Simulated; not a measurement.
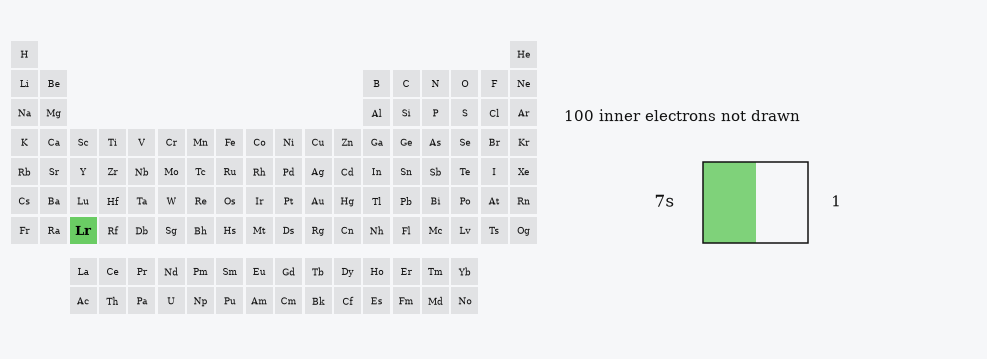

**Figure 1.** Left, the place of lawrencium in the periodic table; right, the outer shells as the input fills them: a box for each of the 2l + 1 orbitals, shaded by the share of the shell that is filled, with the electron count at the right.

**Atomic calculation for Lr²⁺**

The lawrencium ion Lr²⁺ in the configuration [Rn] 5f14 7s1. Computed at this level: Dirac Kohn-Sham, BP86, spin-unpolarised, spherical densities, point nucleus (the in-house radial solver).

Summary:

| quantity | value |
| --- | --- |
| outcome | converged |
| total energy | −37788.2237 hartree |
| kinetic energy | 50259.0956 hartree |
| electron–nucleus energy | −101223.4129 hartree |
| Hartree energy | 13774.5894 hartree |
| exchange–correlation energy | −598.495795 hartree |
| radius at density 0.001 e/bohr³ | 4.02 bohr |
| SCF iterations | 17 |
| hardware | 1 thread of Arm Neoverse N1, 77 GiB of memory available, shared host |

The input:
```
Z 103
configuration [Rn] 5f14 7s1
relativity Dirac
functional b88,p86
spin unpolarised
j_filling average
nucleus point
c 137.035999084
```

Energies in input and log are in hartree, lengths in bohr.

The run was one of a batch that the task file lists, launched with:
```bash
python <driver script> task.json out
```

Output:
```
1s1/2   1   2.0000       -5654.94270803
2s1/2   1   2.0000       -1105.11960032
2p1/2   1   2.0000       -1068.44994116
2p3/2   1   4.0000        -816.77550051
3s1/2   1   2.0000        -288.94572059
3p1/2   1   2.0000        -272.46637883
3p3/2   1   4.0000        -212.77180634
3d3/2   1   4.0000        -188.27264998
3d5/2   1   6.0000        -177.12036978
4s1/2   1   2.0000         -78.66919815
4p1/2   1   2.0000         -71.04383157
4p3/2   1   4.0000         -54.62550967
4d3/2   1   4.0000         -43.02785103
4d5/2   1   6.0000         -40.17669343
4f5/2   1   6.0000         -24.89859853
4f7/2   1   8.0000         -24.09280217
5s1/2   1   2.0000         -18.86184061
5p1/2   1   2.0000         -15.67542323
5p3/2   1   4.0000         -11.31374140
5d3/2   1   4.0000          -6.76352341
5d5/2   1   6.0000          -6.12746780
5f5/2   1   6.0000          -1.08347911
5f7/2   1   8.0000          -0.98577438
6s1/2   1   2.0000          -3.20311588
6p1/2   1   2.0000          -2.23660209
6p3/2   1   4.0000          -1.55250257
7s1/2   1   1.0000          -0.67761540
Etot -37788.223702017116
Ekin 50259.09563760679
Encl -101223.41291379777
Eh 13774.589368799525
Exc -598.4957946256648
err 1.7807517188748854e-09
it 17
```

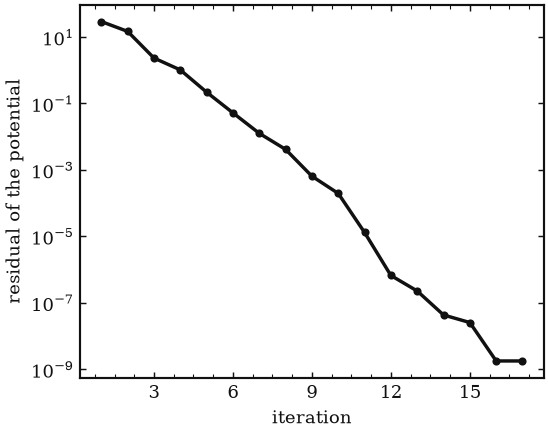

**Figure 2.** Convergence: residual of the potential against the iteration. The residual falls almost steadily, with no more than small rises or pauses. It goes from 29 to 1.8×10⁻⁹ in 17 steps.

Orbitals:

| orbital | occupation | energy (eV) | ⟨r⟩ (bohr) | outer maximum (bohr) |
| --- | --- | --- | --- | --- |
| 1s | 2 | −153878.8 | 0.01138 | 0.00645 |
| 2s | 2 | −30071.8 | 0.04689 | 0.0403 |
| 2p1/2 | 2 | −29074.0 | 0.03730 | 0.0277 |
| 2p3/2 | 4 | −22225.6 | 0.04918 | 0.0382 |
| 3s | 2 | −7862.6 | 0.1231 | 0.115 |
| 3p1/2 | 2 | −7414.2 | 0.1149 | 0.106 |
| 3p3/2 | 4 | −5789.8 | 0.1361 | 0.126 |
| 3d3/2 | 4 | −5123.2 | 0.1165 | 0.0961 |
| 3d5/2 | 6 | −4819.7 | 0.1225 | 0.101 |
| 4s | 2 | −2140.7 | 0.2651 | 0.255 |
| 4p1/2 | 2 | −1933.2 | 0.2619 | 0.250 |
| 4p3/2 | 4 | −1486.4 | 0.3018 | 0.288 |
| 4d3/2 | 4 | −1170.8 | 0.2947 | 0.275 |
| 4d5/2 | 6 | −1093.3 | 0.3059 | 0.285 |
| 4f5/2 | 6 | −677.525 | 0.2873 | 0.236 |
| 4f7/2 | 8 | −655.599 | 0.2926 | 0.241 |
| 5s | 2 | −513.257 | 0.5350 | 0.515 |
| 5p1/2 | 2 | −426.550 | 0.5498 | 0.524 |
| 5p3/2 | 4 | −307.863 | 0.6330 | 0.600 |
| 5d3/2 | 4 | −184.045 | 0.6869 | 0.631 |
| 5d5/2 | 6 | −166.737 | 0.7148 | 0.654 |
| 6s | 2 | −87.161 | 1.173 | 1.07 |
| 6p1/2 | 2 | −60.861 | 1.299 | 1.16 |
| 6p3/2 | 4 | −42.246 | 1.574 | 1.38 |
| 5f5/2 | 6 | −29.483 | 0.9731 | 0.756 |
| 5f7/2 | 8 | −26.824 | 1.007 | 0.773 |
| 7s | 1 | −18.439 | 2.973 | 2.66 |

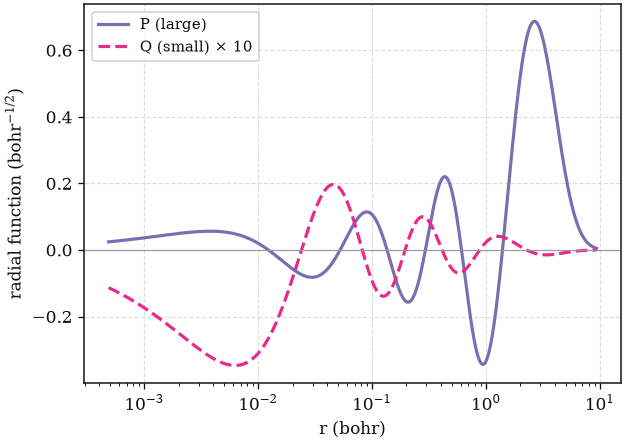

**Figure 3.** The large and small radial components of one occupied spinor. It is 7s1/2. The spinor has κ = −1: the large component has l = 0 and 6 radial nodes (r = 0.0123, 0.0523, 0.135, 0.293, 0.609 and 1.39 bohr), the small one has l = 1. The small component carries 0.0071 % of the norm; ⟨r⟩ = 2.97 bohr and the eigenvalue is −18.4 eV. The nodes of P give n − l − 1 and its extent picks the shell; Q has as many nodes as P for κ < 0 and one more for κ > 0.

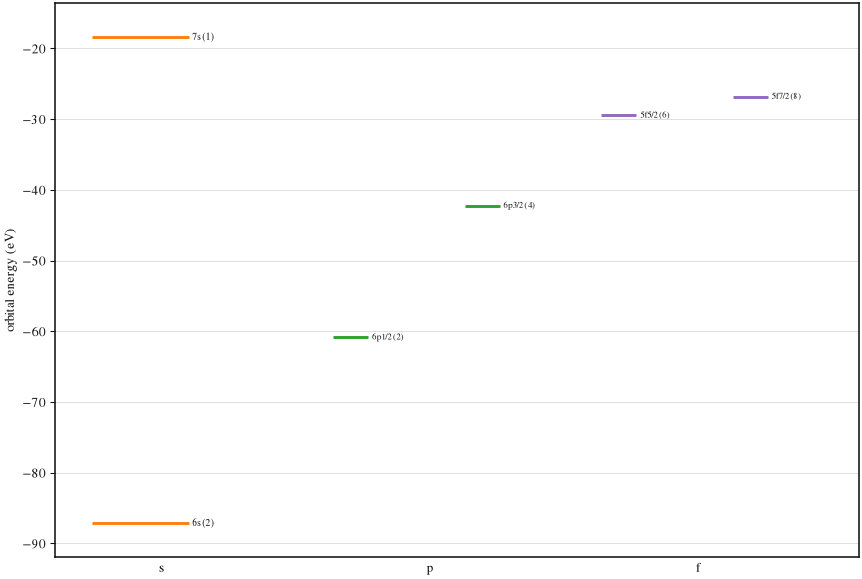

**Figure 4.** The outer levels are drawn by angular momentum (occupations in brackets, the lower j at the left of each column). The highest occupied level is 7s at −18.4 eV. From the top down the occupied levels run 7s (−18.4 eV), 5f7/2 (−26.8 eV), 5f5/2 (−29.5 eV), 6p3/2 (−42.2 eV), 6p1/2 (−60.9 eV), 6s (−87.2 eV). Spin-orbit splittings: 5f 2.66 eV, 6p 18.6 eV.

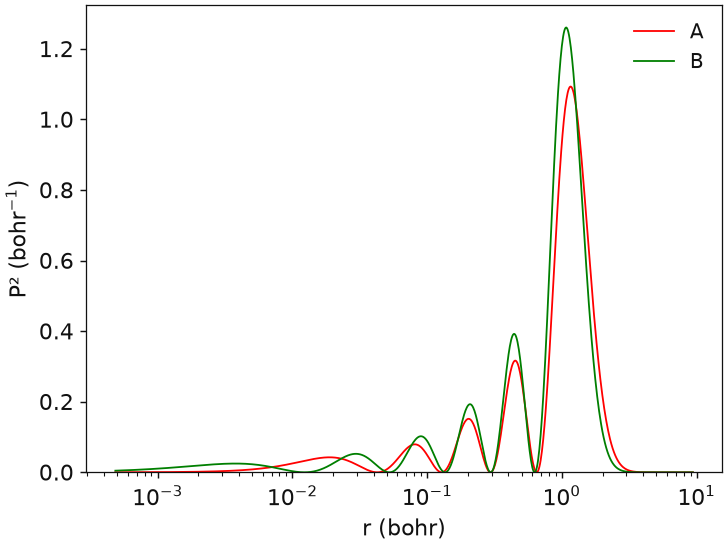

**Figure 5.** The radial probability densities P² (large components) of 6p1/2 and 6s. A is 6p1/2; B is 6s. 6s: outer maximum at 1.07 bohr, ⟨r⟩ = 1.17 bohr, 5 nodes, eigenvalue −87.2 eV; 6p1/2: outer maximum at 1.16 bohr, ⟨r⟩ = 1.30 bohr, 4 nodes, eigenvalue −60.9 eV.

The run behind this took 0.32 s of wall time on one thread of Arm Neoverse N1. The machine was shared with other jobs, which can slow a run.
